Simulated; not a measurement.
Input file:

```
crystal:
  lattice:
    - [2.7829, 0.0, 0.0]
    - [-1.39145, 2.4100620962, 0.0]
    - [0.0, 0.0, 3.9004]
  atoms:
    - { symbol: Zn, position: [0.6666666667, 0.3333333333, 0.5] }
    - { symbol: Ir, position: [0.0, 0.0, 0.0] }
basis:
  ecutwfc: 520.0
kpoints:
  mp_grid: { grid: [18, 18, 12] }
hamiltonian:
  xc: lda
scf:
  occupations: { method: gaussian, width: 0.15 }
output:
  forces: true
  stress: true
  eigenvalues: true
  write_density: true
  write_potential: true
  elf: true
  volumetric_format: npy
```

Run with:

```sh
dft run input.yaml --threads 1 --pin off --max-ram 2048MiB --backend cpu --events-out ev --progress --plain --runs-dir out
```

Below, planes, directions and counts refer to the conventional cell (a = 2.78 Å, b = 2.78 Å, c = 3.90 Å, α = 90.00°, β = 90.00°, γ = 120.00°).

Space group P-6m2; a structure from a database of computed crystals, not necessarily the ambient phase; computed pressure about 7 GPa in this cell; computed without spin polarisation.

Theory: DFT LDA, scalar-relativistic, plane waves, PAW.

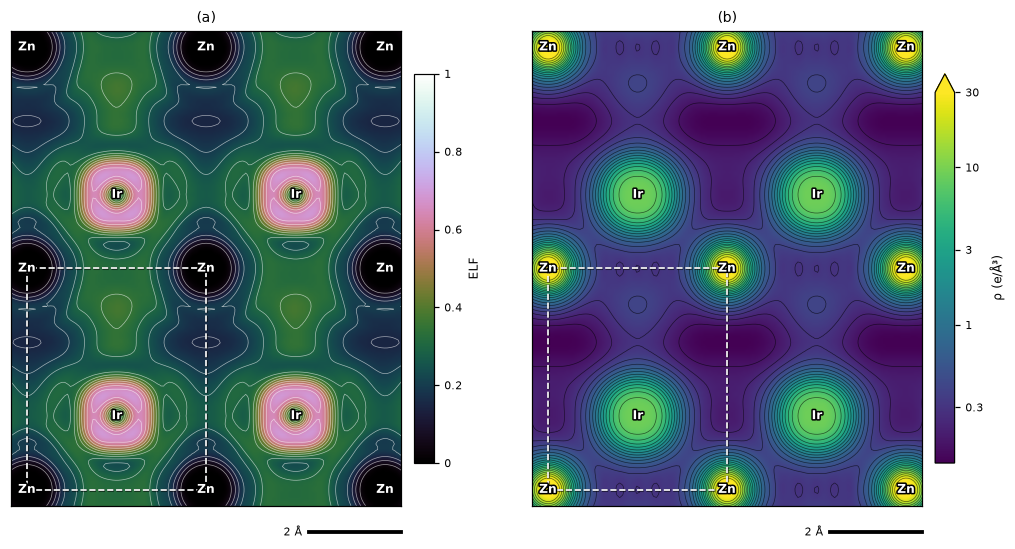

ZnIr. (a) electron localisation function; (b) valence electron density on the (110) plane of the conventional cell.

The density is the valence pseudo-density of a PAW calculation; it isn't the true density close to the nuclei.

**Interpret the plot.**

The section cuts through Zn and Ir sites. Zn–Ir (2.53 Å): ρ at the midpoint is about 0.45 e/Å³; the ELF is about 0.35 at the midpoint. Between the atoms the lowest density in this plane is 0.13 e/Å³. The features right at Ir lie inside the PAW spheres, where the map follows smoothed inner orbitals and isn't to be read closely.

**Does the calculation make it a metal, or give it a gap?**

It is gapless in this calculation (a metal or semimetal).

Time and hardware: a run of the LDA single point behind this (2 atoms in its input) took 21 s of wall time on one thread of Arm Neoverse V1, with a peak memory of 0.43 GiB. The host was shared, and the program was a development build.
